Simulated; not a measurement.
# How the atoms of ScF₃ vibrate

ScF₃, cubic, space group Pm3̄m (No. 221). Drawn are three of the zone-centre modes. The arrows give direction and relative size of each atom's displacement. Modes computed with LDA by linear response (a plane-wave cutoff of 420 eV and 8 × 8 × 8 k-points), at the computed lattice constants.

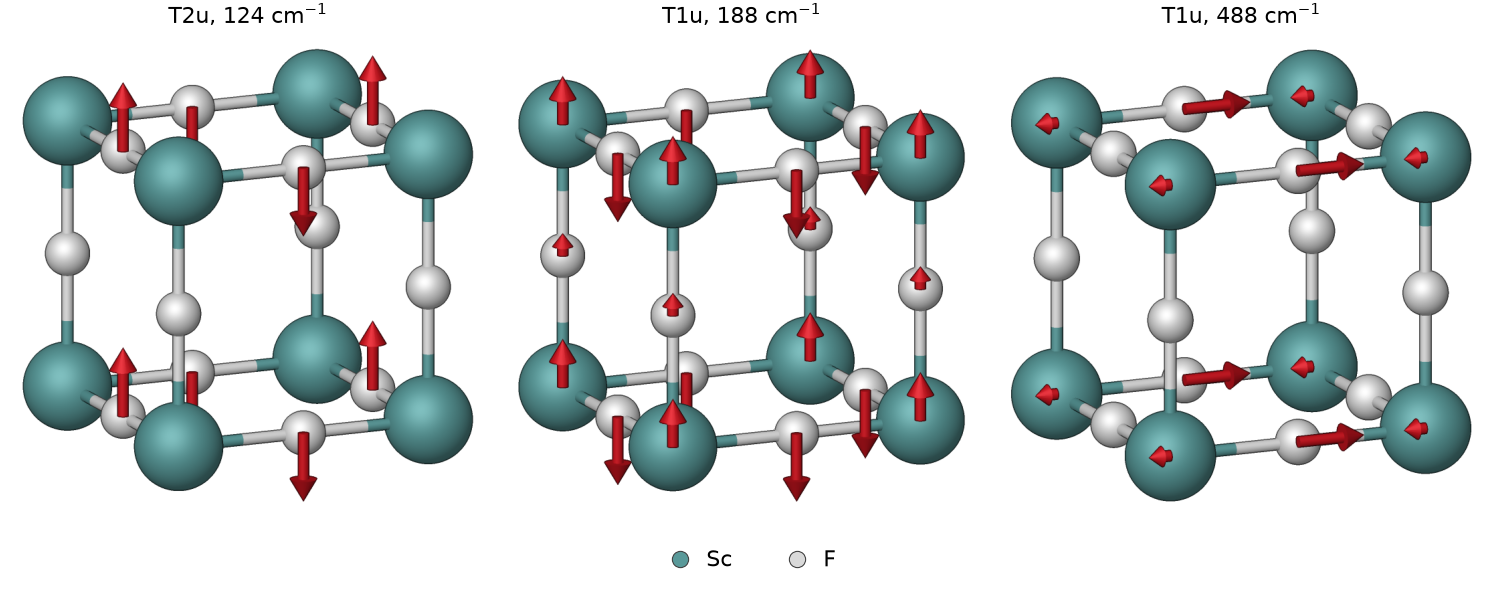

The T2u mode at 124 cm⁻¹ is threefold, so the motion can also point elsewhere; in it the Sc atom stays at rest and the F atoms move. The T1u mode at 188 cm⁻¹ is threefold, so the motion can also point elsewhere; in it F has 64 % of the kinetic energy. It absorbs infrared light. The T1u mode at 488 cm⁻¹ is threefold, so the motion can also point elsewhere; in it F has 80 % of the kinetic energy. For polar vibrations these are the transverse frequencies; the longitudinal partner, which the crystal's own electric field lifts, lies higher.

Away from the zone centre this structure has imaginary frequencies with LDA, so it isn't stable at this level.

Measured cost: 3.9 min on 4 threads of Arm Neoverse N1, shared host (DFPT phonons and Raman tensors, LDA, ScF3, 4 atoms, k-mesh 8×8×8, cutoff 420 eV).
